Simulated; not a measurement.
# BNH (doublet): correlated methods under varied settings at distance B1–N2 = 2.320 Å

What do other methods and options give for BNH (doublet) at this geometry, and how long do they take?

Computed with an electronic-structure code, Gaussian basis. Level: the settings change from run to run.

24 further runs of the same task are left out: 5 for a known fault of the program, 16 that didn't finish, 3 set aside as unsound or not needed.

### Step 1. The geometry

The geometry derives from a PBE0/def2-TZVP stationary point (not a proven minimum). One bond is set to the value named and the two fragments are kept rigid.

3 atoms, charge 0, spin multiplicity 2.

Atoms are counted from 1 here; the program's logs count them from 0.

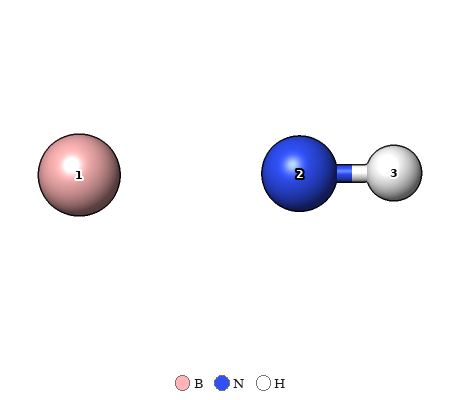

The structure; boron pink, nitrogen blue, hydrogen white; atoms are numbered from 1 in the order of the file.

### Step 2. CCSD on UHF/STO-3G

in.yaml

```yaml
crystal:
  periodic: [false, false, false]
  atoms:
    - {symbol: B, position_ang: [0.000000, 0.000000, 1.877546]}
    - {symbol: N, position_ang: [0.000000, 0.000000, -0.442454]}
    - {symbol: H, position_ang: [0.000000, 0.000000, -1.435093]}
basis:
  gaussian: {orbitals: STO-3G}
magnetization: {spin_polarized: true, initial_magnetization: 1}
correlation: {method: ccsd, electrons: outside_noble_gas, diis_vectors: 1}
```

Run with:

```sh
> dft run in.yaml --threads 1 --pin off --events-out ev --progress --plain --max-ram 2393MiB
```

Output:

```text
Functional definition: HF
  name "HF"
  cite "Fock, Z. Phys. 61, 126 (1930) doi:10.1007/BF01340294"
  parent pbe
  exchange = exact_x
  correlation = 0
138 factors; integrals over basis functions are off by at most 2.9e-5 eV
mean field evaluation 1: about -2126.8081 eV, gradient 1.4e1 eV
mean field evaluation 2: about -2126.8482 eV, gradient 1.4e1 eV
mean field evaluation 4: about -2130.1607 eV, gradient 2.4e0 eV
mean field evaluation 8: about -2130.0449 eV, gradient 1.1e0 eV
mean field evaluation 16: about -2133.5234 eV, gradient 6.5e-2 eV
mean field evaluation 32: about -2133.5234 eV, gradient 4.1e-6 eV
mean field evaluation 64: about -2130.2387 eV, gradient 2.4e-5 eV
mean field evaluation 96: about -2132.1884 eV, gradient 3.4e-6 eV
mean field evaluation 128: about -2132.9700 eV, gradient 1.5e0 eV
mean field evaluation 160: about -2132.4282 eV, gradient 1.6e-1 eV
mean field evaluation 192: about -2132.1900 eV, gradient 2.6e-3 eV
mean field evaluation 224: about -2132.1884 eV, gradient 7.5e-3 eV
mean field evaluation 256: about -2131.2760 eV, gradient 1.1e-3 eV
mean field evaluation 288: about -2132.1884 eV, gradient 3.1e-4 eV
mean field evaluation 320: about -2130.1158 eV, gradient 9.9e-3 eV
mean field evaluation 352: about -2130.1178 eV, gradient 1.1e-1 eV
mean field evaluation 384: about -2132.4284 eV, gradient 4.6e-2 eV
mean field evaluation 416: about -2132.2793 eV, gradient 3.5e-2 eV
mean field evaluation 448: about -2131.2760 eV, gradient 6.8e-3 eV
mean field evaluation 480: about -2130.1158 eV, gradient 1.1e-3 eV
mean field evaluation 512: about -2129.0478 eV, gradient 2.0e-4 eV
mean field evaluation 544: about -2129.9680 eV, gradient 2.3e-1 eV
mean field evaluation 576: about -2128.7953 eV, gradient 4.5e-2 eV
mean field evaluation 608: about -2128.9069 eV, gradient 5.3e-1 eV
mean field evaluation 640: about -2132.2793 eV, gradient 2.7e-2 eV
mean field evaluation 672: about -2132.1591 eV, gradient 1.6e0 eV
mean field evaluation 704: about -2131.9303 eV, gradient 6.6e0 eV
mean field evaluation 736: about -2129.5153 eV, gradient 7.3e-1 eV
mean field evaluation 768: about -2128.7727 eV, gradient 1.3e0 eV
mean field evaluation 800: about -2133.5234 eV, gradient 4.3e-2 eV
mean field evaluation 832: about -2133.5234 eV, gradient 5.4e-4 eV
mean field evaluation 864: about -2132.4211 eV, gradient 5.9e-1 eV
mean field evaluation 896: about -2130.0467 eV, gradient 2.6e0 eV
mean field evaluation 928: about -2130.1158 eV, gradient 1.9e-3 eV
mean field evaluation 960: about -2130.7618 eV, gradient 2.3e-1 eV
mean field evaluation 992: about -2130.1158 eV, gradient 2.9e-4 eV
mean field evaluation 1024: about -2129.9341 eV, gradient 9.7e-2 eV
mean field evaluation 1056: about -2130.1158 eV, gradient 7.2e-3 eV
mean field evaluation 1088: about -2129.0112 eV, gradient 1.7e0 eV
mean field evaluation 1120: about -2131.9492 eV, gradient 1.8e-4 eV
mean field -2133.52341897 eV, -78.4055394930 hartree, gradient 3.5e-6 eV, S^2 1.747386; 24 other end points of the search recorded, 0 dependent functions left out
determinant -2133.52341897 eV, -78.4055394930 hartree, with singles and doubles -2135.23081216 eV, -78.4682850354 hartree
determinant -2132.41812572 eV, -78.3649207152 hartree, with singles and doubles -2134.16781261 eV, -78.4292205227 hartree
determinant -2132.27929449 eV, -78.3598187615 hartree, with singles and doubles -2134.74952229 eV, -78.4505979590 hartree
determinant -2132.18836550 eV, -78.3564771829 hartree, with singles and doubles -2134.65496632 eV, -78.4471230911 hartree
determinant -2131.94920435 eV, -78.3476881730 hartree, with singles and doubles -2132.65059290 eV, -78.3734637264 hartree
determinant -2131.27604863 eV, -78.3229501563 hartree, with singles and doubles -2134.01703407 eV, -78.4236795135 hartree
determinant -2130.75593004 eV, -78.3038361508 hartree, with singles and doubles -2131.37518054 eV, -78.3265931869 hartree
determinant -2130.24491971 eV, -78.2850568673 hartree, with singles and doubles -2132.56405531 eV, -78.3702835288 hartree
determinant -2130.23870352 eV, -78.2848284266 hartree, with singles and doubles -2132.79701913 eV, -78.3788447913 hartree
determinant -2130.11579478 eV, -78.2803116137 hartree, with singles and doubles -2132.33997512 eV, -78.3620487338 hartree
determinant -2133.52341897 eV, -78.4055394930 hartree, with singles and doubles -2135.26209477 eV, -78.4694346500 hartree
determinant -2132.27929449 eV, -78.3598187615 hartree, with singles and doubles -2135.10598542 eV, -78.4636977372 hartree
2 core orbitals not correlated: weight in the atoms' cores, before any rotation towards them, 1.000 or more for the frozen orbitals, at most 0.000 for the correlated occupied ones
reference -2133.52341897 eV, -78.4055394930 hartree; 5, 4 occupied and 4, 5 virtual orbitals, 138 factors
second order -0.89894337 eV of doubles, -0.00000000 eV of singles
cycle   1  -1.73867736 eV  change   -1.6e-6 eV  update   5.7e-6
cycle   2  -1.73868460 eV  change   -7.2e-6 eV  update   5.0e-6
cycle   3  -1.73868827 eV  change   -3.7e-6 eV  update   2.8e-6
cycle   4  -1.73869046 eV  change   -2.2e-6 eV  update   2.1e-6
cycle   5  -1.73869217 eV  change   -1.7e-6 eV  update   1.8e-6
cycle   6  -1.73869308 eV  change   -9.1e-7 eV  update   1.6e-6
cycle   7  -1.73869387 eV  change   -7.9e-7 eV  update   1.5e-6
cycle   8  -1.73869419 eV  change   -3.2e-7 eV  update   1.4e-6
cycle   9  -1.73869471 eV  change   -5.2e-7 eV  update   1.4e-6
cycle  10  -1.73869547 eV  change   -7.6e-7 eV  update   1.3e-6
cycle  11  -1.73869534 eV  change    1.3e-7 eV  update   1.2e-6
cycle  12  -1.73869490 eV  change    4.4e-7 eV  update   1.2e-6
cycle  13  -1.73869508 eV  change   -1.8e-7 eV  update   1.2e-6
cycle  14  -1.73869545 eV  change   -3.7e-7 eV  update   1.1e-6
cycle  15  -1.73869508 eV  change    3.6e-7 eV  update   1.2e-6
cycle  16  -1.73869502 eV  change    6.4e-8 eV  update   1.1e-6
cycle  17  -1.73869521 eV  change   -1.9e-7 eV  update   1.1e-6
cycle  18  -1.73869539 eV  change   -1.9e-7 eV  update   1.1e-6
cycle  19  -1.73869499 eV  change    4.0e-7 eV  update   1.1e-6
cycle  20  -1.73869553 eV  change   -5.4e-7 eV  update   1.1e-6
cycle  21  -1.73869579 eV  change   -2.6e-7 eV  update   1.1e-6
cycle  22  -1.73869635 eV  change   -5.6e-7 eV  update   1.1e-6
cycle  23  -1.73869936 eV  change   -3.0e-6 eV  update   1.1e-6
cycle  24  -1.73870056 eV  change   -1.2e-6 eV  update   9.5e-7
cycle  25  -1.73870343 eV  change   -2.9e-6 eV  update   8.7e-7
Total energy: -2135.26212240 eV, -78.4694356654 hartree
```

Wall time 0.63 s (1 thread of Arm Neoverse V2, shared host).

From the report: ⟨S²⟩ of the determinant 1.747 (pure doublet: 0.75); correlation -1.7387 eV; T1 0.030; largest double amplitude 0.29. The determinant is far from a pure spin state, so its energy mixes those of several spin states (harmless only where they are near-degenerate, as at dissociation).

### Step 3. NEVPT2(3,10)/6-31G

in.yaml

```yaml
crystal:
  periodic: [false, false, false]
  atoms:
    - {symbol: B, position_ang: [0.000000, 0.000000, 1.877546]}
    - {symbol: N, position_ang: [0.000000, 0.000000, -0.442454]}
    - {symbol: H, position_ang: [0.000000, 0.000000, -1.435093]}
basis:
  gaussian: {orbitals: 6-31G}
magnetization: {spin_polarized: false, initial_magnetization: 1}
correlation: {method: sc_nevpt2, electrons: outside_noble_gas, active_space: {window: {electrons: 3, orbitals: 10}, states: [{multiplicity: 2, weights: [1, 1, 0.5, 0.5]}], root: 2}}
accuracy: high
scf: {lower_state_search: off}
```

Launched as before.

Output:

```text
Functional definition: HF
  name "HF"
  cite "Fock, Z. Phys. 61, 126 (1930) doi:10.1007/BF01340294"
  parent pbe
  exchange = exact_x
  correlation = 0
these checks for a lower state are left out or cut short: stability, starts, cluster_reference, orbital_swaps, neighbouring_geometries, increment
464 factors; integrals over basis functions are off by at most 2.7e-9 eV
mean field evaluation 1: about -2157.9807 eV, gradient 2.7e1 eV
mean field evaluation 2: about -2157.9810 eV, gradient 2.7e1 eV
mean field evaluation 4: about -2160.0185 eV, gradient 3.4e0 eV
mean field evaluation 8: about -2160.5365 eV, gradient 4.8e-1 eV
mean field evaluation 16: about -2160.5473 eV, gradient 1.8e-6 eV
mean field -2160.54733808 eV, -79.3986502029 hartree, gradient 2.4e-8 eV, S^2 0.750000; 0 other end points of the search recorded, 0 dependent functions left out
reference -2160.54733808 eV, -79.3986502029 hartree; 7, 6 occupied and 13, 14 virtual orbitals, 464 factors
state -2162.35867532 eV, -79.4652156187 hartree
state -2162.35867532 eV, -79.4652156187 hartree
state -2160.54538806 eV, -79.3985785409 hartree
state -2160.54538806 eV, -79.3985785409 hartree
state -2162.35867532 eV, -79.4652156187 hartree; corrected -2164.58387412 eV, -79.5469901661 hartree
state -2162.35867532 eV, -79.4652156187 hartree; corrected -2164.58387412 eV, -79.5469901661 hartree
state -2160.54538806 eV, -79.3985785409 hartree; corrected -2162.68312757 eV, -79.4771390190 hartree
state -2160.54538806 eV, -79.3985785409 hartree; corrected -2162.68312757 eV, -79.4771390190 hartree
WARN: 3 active orbitals are nearly empty or full. The corrections depend on them more than the energy does, and are more stable in an active space without them
Total energy: -2162.68312757 eV, -79.4771390190 hartree
Checks for a lower state left out: stability, starts, cluster_reference, orbital_swaps, neighbouring_geometries, increment
```

Wall time 7.5 s (1 thread of Arm Neoverse V2, shared host).

From the report: 132 determinants; active occupations (of the averaged states) 1.11, 1.11, 0.39, 0.39, 0.00, 0.00, 0.00, 0.00, 0.00, 0.00. The report marks this result as in doubt.

(Part 1 of 2 ends here.)
